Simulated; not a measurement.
# BeN2: the cost of one run

Method: DFT PBE, scalar-relativistic, plane waves, PAW.

2 further runs of the same task are left out: 1 that didn't finish, 1 set aside as unsound or not needed.

### 1 The structure to begin with

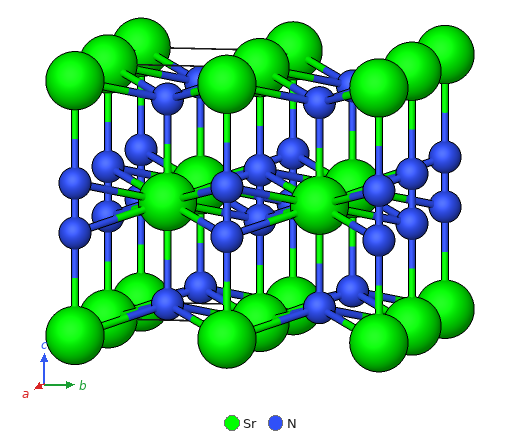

Start, viewed slightly off an axis; strontium green, nitrogen blue. 2×2×1 cells are drawn. Atoms on the faces are drawn again on the opposite ones. The cell drawn here is the conventional one.

Coordinates:

```
Sr N
1.0
    -1.90595    1.90595    3.14130
     1.90595   -1.90595    3.14130
     1.90595    1.90595   -3.14130
Sr N
1 2
Direct
  0.00000 0.00000 0.00000
  0.40240 0.40240 0.00000
  0.59760 0.59760 0.00000
```

The structure comes from the Crystallography Open Database.

### 2 Substitution of an element, cell strained: Sr → Be, first probe

The change: Be takes all sites of Sr, and lengths are scaled by 0.824 as a first guess of the size; strain xx, yy, zz, yz, xz, xy = +3.1, +3.1, +3.1, +0.0, +0.0, +0.0 %.

The input, input.yaml:

```yaml
crystal:
  lattice:
    - [-1.6192090638, 1.6192090638, 2.6687066461]
    - [1.6192090638, -1.6192090638, 2.6687066461]
    - [1.6192090638, 1.6192090638, -2.6687066461]
  atoms:
    - { symbol: Be, position: [0.0, 0.0, 0.0] }
    - { symbol: "N", position: [0.4024, 0.4024, 0.0] }
    - { symbol: "N", position: [0.5976, 0.5976, 0.0] }
basis:
  ecutwfc: 420
kpoints:
  mp_grid: { grid: [8, 8, 8] }
hamiltonian:
  xc: pbe
scf:
  occupations: { method: gaussian, width: 0.1 }
output:
  forces: true
  stress: true
  eigenvalues: true
```

The run is started by

```sh
dft run input.yaml --threads 1 --pin off --max-ram 1331MiB --backend cpu --events-out ev --progress --plain --runs-dir out
```

What time and memory should one allow on 1 thread of an Arm CPU, shared host?

About 2.6 s, with a peak of 0.32 GiB.
